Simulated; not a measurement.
# Phonons of ZnS

ZnS (space group F4̄3m, No. 216), with a = 5.297 Å. The plot shows phonons computed with LDA from displaced atoms in supercells that cover an 8 × 8 × 8 mesh of wavevectors (a plane-wave cutoff of 420 eV and 8 × 8 × 8 k-points for the unit cell), at the computed lattice constants. Acoustic and optical branches have colours of their own.

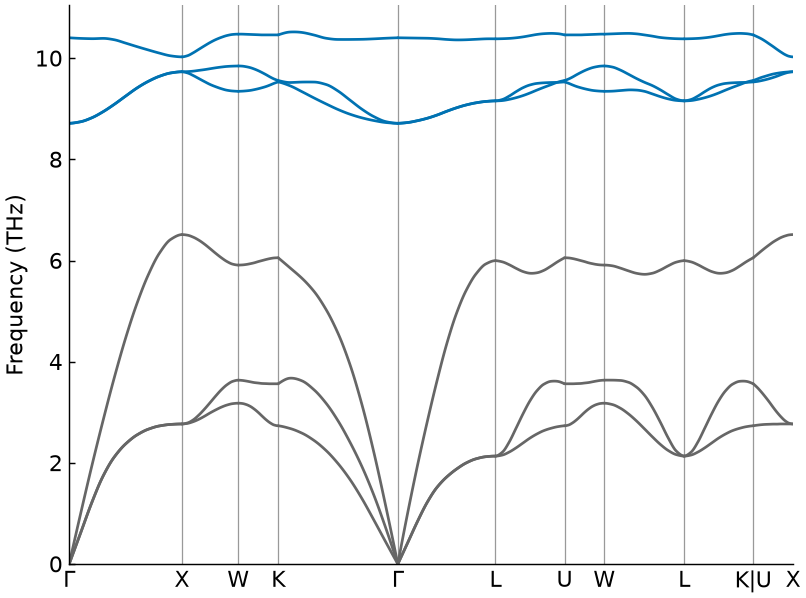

## Read from the plot

1. How many atoms does the primitive cell hold, judging by the number of branches?
2. Which of the acoustic branches coincide along a line from Γ?
3. What is the widest gap in the spectrum on these lines?
4. What do the slopes of the acoustic branches at Γ tell?

## Answers

1. Two: there are 6 branches, three for each atom.
2. Along Γ–X, for example, the two lowest branches coincide: they are the transverse acoustic pair, which reaches 2.77 THz at X.
3. It runs from 6.51 to 8.71 THz, with three branches below it.
4. The slopes of the acoustic branches next to Γ give speeds of sound towards X of 3.2 km/s for the two transverse waves and 5.2 km/s for the longitudinal one.

Close to Γ the long-range electric field of the longitudinal optical vibrations matters: towards X the highest mode starts at 10.41 THz, while without that field no zone-centre mode would lie above 8.72 THz.

The run (finite-displacement phonons and thermal conductivity, LDA, ZnS, 2 atoms in the unit cell, k-mesh 8×8×8, cutoff 420 eV, q-mesh 8×8×8, third-order supercell 4×4×4, dense mesh 21×21×21) took 7.7 min on 1 × NVIDIA GB200 (shared by up to 2 runs) with 18 threads of Arm Neoverse V2, shared host.
